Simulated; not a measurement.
# What KThCuS3 (Cmcm) distorts into

Aim: this structure of KThCuS3 (Cmcm) is to be tested for unstable modes, and one is followed downhill.

Program: an electronic-structure code. Level of theory: DFT PBEsol, scalar-relativistic, plane waves, PAW. Results are calculated unless marked as measured.

### 1. Starting point

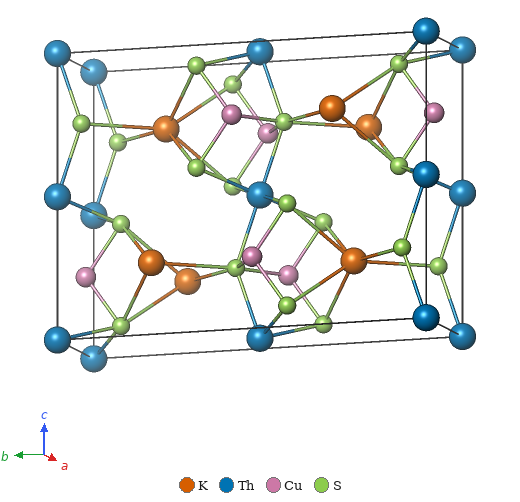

The starting structure, seen from a free direction (potassium orange, thorium blue, copper pink, sulfur green). This picture shows the conventional cell, with its axes. Some periodic images of atoms are drawn too.

### 2. Phonons on a q mesh

The volume is held at that of the database entry; atoms and shape were relaxed in runs that are not shown. The mesh has a single point along some directions, so zone-edge points there are not solved. Linear response on a 4×4×1 q mesh gives force constants as far as a supercell of that size would, and the tensors from the zone-centre run are typed in so that the long-range dipole term is interpolated apart.

input.yaml reads:

```yaml
crystal:
  lattice:
    - [2.0222106056, -7.0215651586, 0.0]
    - [2.0222106056, 7.0215651586, 0.0]
    - [0.0, 0.0, 10.4885679596]
  atoms:
    - { symbol: K, position: [0.2546670855, 0.7453329145, 0.75] }
    - { symbol: K, position: [0.7453329145, 0.2546670855, 0.25] }
    - { symbol: Th, position: [0.0, 0.0, 0.5] }
    - { symbol: Th, position: [0.0, 0.0, 0.0] }
    - { symbol: Cu, position: [0.4722425519, 0.5277574481, 0.25] }
    - { symbol: Cu, position: [0.5277574481, 0.4722425519, 0.75] }
    - { symbol: S, position: [0.0651406671, 0.9348593329, 0.25] }
    - { symbol: S, position: [0.9348593329, 0.0651406671, 0.75] }
    - { symbol: S, position: [0.3769495091, 0.6230504909, 0.4280964156] }
    - { symbol: S, position: [0.6230504909, 0.3769495091, 0.9280964156] }
    - { symbol: S, position: [0.6230504909, 0.3769495091, 0.5719035844] }
    - { symbol: S, position: [0.3769495091, 0.6230504909, 0.0719035844] }
kpoints:
  mp_grid: { grid: [8, 8, 4] }
hamiltonian:
  xc: pbesol
scf:
  occupations: { method: fixed }
output:
  eigenvalues: true
phonons:
  method: dfpt
  qmesh: [4, 4, 1]
  temperatures: { t_max: 400, t_step: 50 }
  qpath:
    path:
      - [[0.0, 0.0, 0.0], [0.270736, 0.270736, 0.0], [0.0, 0.5, 0.0], [0.0, 0.5, 0.5], [0.270736, 0.270736, 0.5], [0.0, 0.0, 0.5], [0.0, 0.0, 0.0], [-0.5, 0.5, 0.0], [-0.270736, 0.729264, 0.0], [-0.270736, 0.729264, 0.5], [-0.5, 0.5, 0.5], [-0.5, 0.5, 0.0]]
      - [[0.0, 0.0, 0.5], [-0.5, 0.5, 0.5]]
    npoints: 10
  non_analytic_term:
    high_frequency_dielectric_tensor: [[6.4436, 0.0, 0.0], [0.0, 4.0303, 0.0], [0.0, 0.0, 6.5136]]
    born_effective_charges:
      - { species: K, tensor: [[1.1313, 0.0, 0.0], [0.0, 1.7796, 0.0], [0.0, 0.0, 1.1541]] }
      - { species: K, tensor: [[1.1313, 0.0, 0.0], [0.0, 1.7796, 0.0], [0.0, 0.0, 1.1541]] }
      - { species: Th, tensor: [[5.9984, 0.0, 0.0], [0.0, 1.9106, -0.3816], [0.0, -0.3748, 6.124]] }
      - { species: Th, tensor: [[5.9984, 0.0, 0.0], [0.0, 1.9106, 0.3816], [0.0, 0.3748, 6.124]] }
      - { species: Cu, tensor: [[0.4241, 0.0, 0.0], [0.0, 0.229, 0.0], [0.0, 0.0, -0.1086]] }
      - { species: Cu, tensor: [[0.4241, 0.0, 0.0], [0.0, 0.229, 0.0], [0.0, 0.0, -0.1086]] }
      - { species: S, tensor: [[-1.5121, 0.0, 0.0], [0.0, -0.9582, 0.0], [0.0, 0.0, -3.8185]] }
      - { species: S, tensor: [[-1.5121, 0.0, 0.0], [0.0, -0.9582, 0.0], [0.0, 0.0, -3.8185]] }
      - { species: S, tensor: [[-3.0208, 0.0, 0.0], [0.0, -1.4805, 0.1801], [0.0, 0.4598, -1.6755]] }
      - { species: S, tensor: [[-3.0208, 0.0, 0.0], [0.0, -1.4805, -0.1801], [0.0, -0.4598, -1.6755]] }
      - { species: S, tensor: [[-3.0208, 0.0, 0.0], [0.0, -1.4805, 0.1801], [0.0, 0.4598, -1.6755]] }
      - { species: S, tensor: [[-3.0208, 0.0, 0.0], [0.0, -1.4805, -0.1801], [0.0, -0.4598, -1.6755]] }
    source: "zone-centre run at this cell"
```

On the command line:

```sh
> dft run input.yaml --threads 16 --pin off --max-ram 61440MiB --backend cuda --events-out ev --progress --plain --runs-dir out
```

Numbers of over 12 decimals in the logs are rounded to 6 here.

The log of the run:

```text
Warning: phonons: the dynamical matrix that this run interpolates holds no multipole term above the dipole-dipole one, and a site of this crystal is no centre of inversion, so its interpolated transverse optical and acoustic branches and sound speeds can stay off near Gamma, and the density of states and the thermodynamics with them. What a run solves at a wave vector of phonons.qpoints, Gamma apart, where the deck admits one, is free of this, and under fd what a larger phonons.supercell samples
Engine: dft, aarch64-unknown-linux-gnu
Pseudopotentials: kind: paw
Pseudopotential: K, paw, valence charge 9, recommended cutoff 420 eV (normal), K.paw
Pseudopotential: Th, paw, valence charge 12, recommended cutoff 420 eV (normal), Th.paw
Pseudopotential: Cu, paw, valence charge 19, recommended cutoff 420 eV (normal), Cu.paw
Pseudopotential: S, paw, valence charge 6, recommended cutoff 420 eV (normal), S.paw
Functional definition: PBEsol
  exchange = pbesol_x
  correlation = pbesol_c
[...]
Crystal: 12 atoms, lattice volume = 297.856 Å³
Basis set: ecut = 420 eV, 5831 PW (Γ), exchange–correlation on 100×100×144 points (8 copies of the dense FFT grid, shifted against one another)
Bands: 70, of which v1, the nominal top of the filled ones, is band 58 counted from 1 (57 counted from 0)
Symmetry: 8 space group operations
k-points: 63 of 256
Non-local potential: K, projectors of the file, l = 0: 3, l = 1: 2, l = 2: 2
Non-local potential: Th, projectors of the file, l = 0: 3, l = 1: 2, l = 2: 2, l = 3: 3
Non-local potential: Cu, projectors of the file, l = 0: 3, l = 1: 2, l = 2: 3, l = 3: 1
Non-local potential: S, projectors of the file, l = 0: 2, l = 1: 2, l = 2: 2
PAW form: soft (Blöchl's): semilocal exchange-correlation on the pseudo side does not see the compensation charge
PAW frozen core: K, regenerated for the run's functional, and the local potential with it (the file was generated under x = pbe(κ = 0.804, μ = 0.219515), c = pbe(β = 0.066725))
PAW frozen core: Th, regenerated for the run's functional, and the local potential with it (the file was generated under x = pbe(κ = 0.804, μ = 0.219515), c = pbe(β = 0.066725))
PAW frozen core: Cu, regenerated for the run's functional, and the local potential with it (the file was generated under x = pbe(κ = 0.804, μ = 0.219515), c = pbe(β = 0.066725))
PAW frozen core: S, regenerated for the run's functional, and the local potential with it (the file was generated under x = pbe(κ = 0.804, μ = 0.219515), c = pbe(β = 0.066725))
PAW one-centre angular grid: K, 110 points (default); XC on 64 Gauss nodes
PAW one-centre angular grid: Th, 590 points (default); XC on 64 Gauss nodes
PAW one-centre angular grid: Cu, 590 points (default); XC on 64 Gauss nodes
[...]
Initial density: superposition of atomic densities (neutral atoms: chi_scale 0, normalization atom), corrected by the library's trained network
Initial wavefunctions: pseudopotential atomic-orbital guess
[...]
Functional: x = pbesol(κ = 0.804, μ = 0.123457), c = pbesol(β = 0.046)
SCF iter   1: F=—  HF=-47649.079795 eV  |F-HF|=—  |Δ(HF+E_count)|=         —  Δρ=8.04e-3  dr2=1.82e-1  ethr=1.77e-3  ⟨swp⟩=5.4  Hψ=14715  notcnv=0  defer=548
preconditioner: auto → Resta (q_TF=auto, 2.331 Å⁻¹)  ε∞=5.6  [insulator: Δε(μ)=1.822 eV  Ē_g=9.660 eV  n_scr=62 (ndim 8)  ℏωp=20.6 eV  f_vac=0.070  ε∞_Penn≈5.6]
SCF iter   2: F=—  HF=-47649.076749 eV  |F-HF|=—  |Δ(HF+E_count)|=   3.05e-3  Δρ=8.39e-3  dr2=1.52e-1  ethr=1.57e-4  ⟨swp⟩=3.0  Hψ=10815  notcnv=0  defer=629
SCF iter   3: F=—  HF=-47649.049805 eV  |F-HF|=—  |Δ(HF+E_count)|=   2.69e-2  Δρ=3.14e-3  dr2=1.99e-2  ethr=1.31e-4  ⟨swp⟩=2.2  Hψ=6042  notcnv=0  defer=616
SCF iter   4: F=—  HF=-47649.046445 eV  |F-HF|=—  |Δ(HF+E_count)|=   3.36e-3  Δρ=7.40e-4  dr2=1.56e-3  ethr=1.71e-5  ⟨swp⟩=2.1  Hψ=6589  notcnv=0  defer=629
SCF iter   5: F=—  HF=-47649.046643 eV  |F-HF|=—  |Δ(HF+E_count)|=   1.98e-4  Δρ=1.68e-4  dr2=1.11e-4  ethr=1.34e-6  ⟨swp⟩=2.1  Hψ=5882  notcnv=0  defer=627
[...]
SCF 1 converged in 14 iterations: F = -47649.046730 eV  dr2 = 6.79e-13
[...]
SCF converged after 14 iterations
[...]
--- Phonons (Γ-DFPT): 15 representative perturbations + reference (Σ response iterations 109) ---
  ASR residual: 5.492e-5 → 0.000e0 eV/Å²; symmetrization residual: 9.271e-10 eV/Å²
  ASR residual per site (eV/Å²): 3.31e-6 3.31e-6 1.71e-5 1.71e-5 1.21e-5 1.21e-5 5.49e-5 5.49e-5 3.62e-5 3.62e-5 3.62e-5 3.62e-5
  Γ frequencies (cm⁻¹): 0.00 0.00 0.00 45.44 56.72 70.23 73.23 73.57 74.03 83.89 87.26 88.90 89.02 109.91 113.21 113.77 114.53 123.16 185.46 188.01 207.53 216.18 216.37 219.97 226.99 228.31 232.41 234.01 245.69 253.23 257.54 270.08 272.95 278.99 281.83 329.03
--- Phonons (arbitrary-q DFPT): 7 irreducible q on the 4×4×1 mesh ---
  q = [0.0000, 0.0000, 0.0000] (star 1, of the zone-centre solve; hermiticity 1.39e-10, symmetrization 5.42e-14): -0.00 -0.00 -0.00 45.44 56.72 70.23 73.23 73.57 74.03 83.89 87.26 88.90 89.02 109.91 113.21 113.77 114.53 123.16 185.46 188.01 207.53 216.18 216.37 219.97 226.99 228.31 232.41 234.01 245.69 253.23 257.54 270.08 272.95 278.99 281.83 329.03
  q = [0.0000, 0.2500, 0.0000] (star 4, 15 solved perturbations in 3072 linear systems a pass and spin channel, the states on 192 of 256 k-point pairs; hermiticity 1.27e-10, symmetrization 5.92e-14): 36.95 45.77 49.53 61.39 70.09 74.76 79.05 80.94 88.73 95.32 97.70 100.72 104.72 107.09 108.67 110.83 112.16 125.76 199.85 207.98 217.01 217.01 218.08 219.05 225.37 237.70 243.46 244.98 245.02 258.10 264.13 269.77 275.33 275.35 292.93 327.67
  q = [0.0000, -0.5000, 0.0000] (star 2, 15 solved perturbations in 1620 linear systems a pass and spin channel, the states on 102 of 256 k-point pairs; hermiticity 1.16e-10, symmetrization 2.67e-13): 55.02 55.51 59.83 59.96 73.63 85.17 85.22 88.56 94.47 99.64 100.23 102.88 106.59 106.85 120.27 120.60 124.69 134.72 205.69 207.86 209.39 214.42 216.30 219.64 224.91 237.09 239.30 245.23 255.47 263.02 264.29 266.33 267.33 268.00 292.44 326.58
  q = [0.2500, 0.2500, 0.0000] (star 2, 15 solved perturbations in 1704 linear systems a pass and spin channel, the states on 108 of 256 k-point pairs; hermiticity 8.68e-11, symmetrization 8.60e-13): 55.10 55.56 59.46 60.23 73.65 85.14 85.28 88.72 94.25 100.23 100.73 101.81 106.59 108.73 112.79 124.69 130.23 130.67 205.70 207.91 209.42 214.36 216.34 219.58 224.93 236.49 240.12 245.01 255.48 262.95 264.42 266.71 267.13 267.68 292.49 326.59
  q = [0.2500, -0.5000, 0.0000] (star 4, 15 solved perturbations in 3072 linear systems a pass and spin channel, the states on 192 of 256 k-point pairs; hermiticity 1.68e-10, symmetrization 2.71e-13): 37.11 41.04 46.87 60.55 71.86 78.34 79.46 81.44 86.63 92.34 97.30 98.36 106.34 107.33 111.05 111.69 113.46 128.97 199.50 207.78 215.75 216.40 217.62 218.04 225.30 236.27 244.00 244.85 245.58 259.84 263.13 265.54 275.58 277.50 287.18 327.06
  q = [0.2500, -0.2500, 0.0000] (star 2, 15 solved perturbations in 1728 linear systems a pass and spin channel, the states on 108 of 256 k-point pairs; hermiticity 2.46e-10, symmetrization 1.39e-12): -2.33 19.14 27.67 37.21 56.84 66.99 70.50 75.77 82.88 83.42 85.61 87.07 88.36 104.12 112.43 113.63 130.19 134.33 185.14 187.58 207.65 216.63 217.13 220.52 227.03 228.21 231.88 234.21 247.33 253.24 259.32 269.37 282.27 283.04 292.10 328.35
  q = [-0.5000, -0.5000, 0.0000] (star 1, 15 solved perturbations in 990 linear systems a pass and spin channel, the states on 63 of 256 k-point pairs; hermiticity 2.98e-10, symmetrization 1.77e-12): -10.42 27.78 30.95 40.52 56.96 64.91 73.07 78.49 79.39 80.98 84.76 87.81 88.20 101.30 110.57 113.70 130.10 135.30 184.84 187.15 207.77 217.06 218.11 221.05 227.07 228.08 228.10 234.41 249.19 251.63 262.59 265.30 284.55 284.73 289.85 327.65
  sum rule: each row above includes the acoustic sum rule's correction from the zone centre's row sums; it moved no ω² by more than (0.68 cm⁻¹)²
  mesh force constants: q→R imaginary residual 1.95e-18; ASR residual 5.492e-5 → 0.000e0 eV/Å²; symmetrization residual 1.776e-15 eV/Å²
  interpolated dispersion: 123 rows × 36 modes
  density of states and harmonic sums: on the 16×16×6 q-mesh, interpolated from the force constants of a 4×4×1 supercell (with the dipole–dipole term of supplied tensors)
  largest difference from the sums on the solved wave vectors: F 2.45e-2 eV, S 9.32e-5 and C_V 3.13e-5 eV/K
  zero-point energy: 0.370090 eV/cell   skipped modes (ω ≤ 0): 8, of them read as no rigid motion or as one in doubt: 5 (5.859e-3 modes/cell left out, lowest -10.42 cm⁻¹)   left out of the sums: 2.17e-4 of the cell's modes: C_V's classical limit lies that fraction below 3 k_B per atom; for a crystal, a wire or a layer, F and S can be off by more, and a phonons.interpolated_qmesh denser along its periods is the remedy for the sampling
```

Elapsed: 60 s, on 1 × NVIDIA GB200 with 16 threads of Arm Neoverse V2, shared host; peak memory 9.9 GiB; 4.5 min of CPU time.

In the SCF lines HF is the Harris–Foulkes energy and dr2 the Hartree energy of the density residual, in eV; the loop may stop once dr2 is under the threshold and the program's other checks hold. Hψ counts applications of the Hamiltonian.

Numbers from this step:

```
gap on the k-mesh                                             : 1.924 eV
volume per atom                                               : 24.82 Å³
sum-rule residual before enforcement                          : 5.49e-5 eV/Å²
point group                                                   : mmm
highest optical mode at the zone centre (no LO-TO term)       : 329.0 cm⁻¹
lowest optical zone-centre mode                               : 45.44 cm⁻¹
lowest mode on the q mesh (acoustic modes at Γ apart)         : -10.42 cm⁻¹
highest frequency at a solved wavevector (no LO-TO term at Γ) : 329.0 cm⁻¹
```

Frequencies (cm⁻¹) solved at each irreducible wavevector; negative means imaginary. Frequencies by wavevector, by row:

```
q in reciprocal lattice units  star  mode 1  mode 2  mode 3  mode 4  mode 34  mode 35  mode 36
                        0 0 0     1       0       0       0    45.4      279    281.8      329
                     0 0.25 0     4      37    45.8    49.5    61.4    275.4    292.9    327.7
                     0 -0.5 0     2      55    55.5    59.8      60      268    292.4    326.6
                  0.25 0.25 0     2    55.1    55.6    59.5    60.2    267.7    292.5    326.6
                  0.25 -0.5 0     4    37.1      41    46.9    60.5    277.5    287.2    327.1
                 0.25 -0.25 0     2    -2.3    19.1    27.7    37.2      283    292.1    328.4
                  -0.5 -0.5 0     1   -10.4    27.8    30.9    40.5    284.7    289.9    327.6
```

Symmetry leaves 7 wavevectors to solve. The lowest mode among them, the acoustic zeros apart, lies at q = (-0.5, -0.5, 0) and is imaginary, 10.4i cm⁻¹, so the energy falls along it.

### 3. The mode frozen in, largest atomic shift 0 Å

The mode followed lies at q = (-0.5, -0.5, 0) with frequency 10.4i cm⁻¹, the softest among the wavevectors solved. At small amplitude the distorted cell has space group no. 62 by a symmetry search on the positions. The undistorted cell that holds it gives the zero of energy on the same k mesh.

System of this step: KThCuS3. Symmetry: Cmcm, No. 63, orthorhombic system. The conventional cell has a = 4.044 Å, b = 14.043 Å, c = 10.489 Å, α = 90.00°, β = 90.00°, γ = 90.00°. Nearest to K lie 8 S at 3.24 to 3.79 Å and 3 Cu at 3.77 to 3.84 Å. Th has 6 S at 2.76 to 2.78 Å nearest. Nearest to Cu lie 4 S at 2.30 to 2.41 Å. Nearest to S lie 2 Cu at 2.41 Å and 2 Th at 2.78 Å and 2 K at 3.24 Å. Nearest to S lie 1 Cu at 2.30 Å and 2 Th at 2.76 Å and 3 K at 3.32 to 3.79 Å. Farther neighbours and most contacts between anions are not listed.

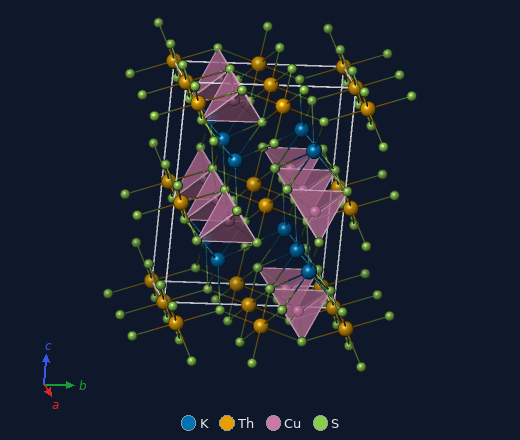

The cell of this step (potassium blue, thorium orange, copper pink, sulfur green). 2×1×1 cells are drawn. Some periodic images of atoms are drawn too.

input.yaml reads:

```yaml
crystal:
  lattice:
    - [4.0444212113, 0.0, 0.0]
    - [0.0, 0.0, 10.4885679596]
    - [0.0, -14.0431303171, 0.0]
  atoms:
    - { symbol: K, position: [0.5, 0.75, 0.7546670855] }
    - { symbol: K, position: [0.0, 0.75, 0.2546670855] }
    - { symbol: K, position: [0.5, 0.25, 0.2453329145] }
    - { symbol: K, position: [0.0, 0.25, 0.7453329145] }
    - { symbol: Th, position: [0.5, 0.5, 0.5] }
    - { symbol: Th, position: [0.0, 0.5, 0.0] }
    - { symbol: Th, position: [0.5, 0.0, 0.5] }
    - { symbol: Th, position: [0.0, 0.0, 0.0] }
    - { symbol: Cu, position: [0.5, 0.25, 0.9722425519] }
    - { symbol: Cu, position: [0.0, 0.25, 0.4722425519] }
    - { symbol: Cu, position: [0.5, 0.75, 0.0277574481] }
    - { symbol: Cu, position: [0.0, 0.75, 0.5277574481] }
    - { symbol: S, position: [0.5, 0.25, 0.5651406671] }
    - { symbol: S, position: [0.0, 0.25, 0.0651406671] }
    - { symbol: S, position: [0.5, 0.75, 0.4348593329] }
    - { symbol: S, position: [0.0, 0.75, 0.9348593329] }
    - { symbol: S, position: [0.5, 0.4280964156, 0.8769495091] }
    - { symbol: S, position: [0.0, 0.4280964156, 0.3769495091] }
    - { symbol: S, position: [0.5, 0.9280964156, 0.1230504909] }
    - { symbol: S, position: [0.0, 0.9280964156, 0.6230504909] }
    - { symbol: S, position: [0.5, 0.5719035844, 0.1230504909] }
    - { symbol: S, position: [0.0, 0.5719035844, 0.6230504909] }
    - { symbol: S, position: [0.5, 0.0719035844, 0.8769495091] }
    - { symbol: S, position: [0.0, 0.0719035844, 0.3769495091] }
kpoints:
  mp_grid: { grid: [6, 4, 2] }
hamiltonian:
  xc: pbesol
scf:
  occupations: { method: gaussian, width: 0.02 }
output:
  forces: true
  stress: true
  eigenvalues: true
```

The log of the run:

```text
[...]
concurrent solve slots: 12 of 16 are kept, ahead of what memory takes: no pass of the eigensolver takes more rounds on 12
device memory: the entry about to start is reckoned to put 18.3 GiB on a device that reports 182.5 GiB free
GPU FFT provider: cuFFT
GPU libraries: cuBLAS 13.8.1, cuFFT 12.4.0, cuSOLVER 12.3.2
GPU matrix products: emulated (plane waves: as basis.precision tells), large ones in fixed point in workspaces of 1.00 GiB
Crystal: 24 atoms, lattice volume = 595.712 Å³
Basis set: ecut = 420 eV, 11633 PW (Γ), exchange–correlation on 60×144×192 points (8 copies of the dense FFT grid, shifted against one another)
Bands: 140, of which v1, the nominal top of the filled ones, is band 116 counted from 1 (115 counted from 0)
Symmetry: 16 space group operations
[...]
k-points: 24 of 48
[...]
k-point 2: bands = [... 112 lower, 6.8351, 6.8890, 6.9043, 6.9313, 8.9448, 9.2126, 9.2308, 9.4096, ... 14 higher]
  k-point 23: bands = [... 112 lower, 6.6224, 6.6224, 6.6224, 6.6224, 9.5990, 9.5990, 9.5990, 9.5990, ... 14 higher]
```

Elapsed: 2.4 s, on 1 × NVIDIA GB200 with 16 threads; peak memory 1.4 GiB; 8.1 s of CPU time.

This step gave:

- pressure: -0.6274 GPa
- gap on the k-mesh: 1.923 eV
- energy from the undistorted cell: 0 meV/atom

At this level the gap is 1.92 eV on the k-mesh of the self-consistent run, which can miss the band edges.

(Part 1 of 2 ends here.)

[Logs are printed without paths, hosts, clocks, repeated set-up lines and the standing remarks that a program may print on its own settings, such as how far it seeks lower states.]

[Hosts, paths, dates, database ids (printed as entryN), source tags and the programs' standing remarks are cut or masked in the printed files.]
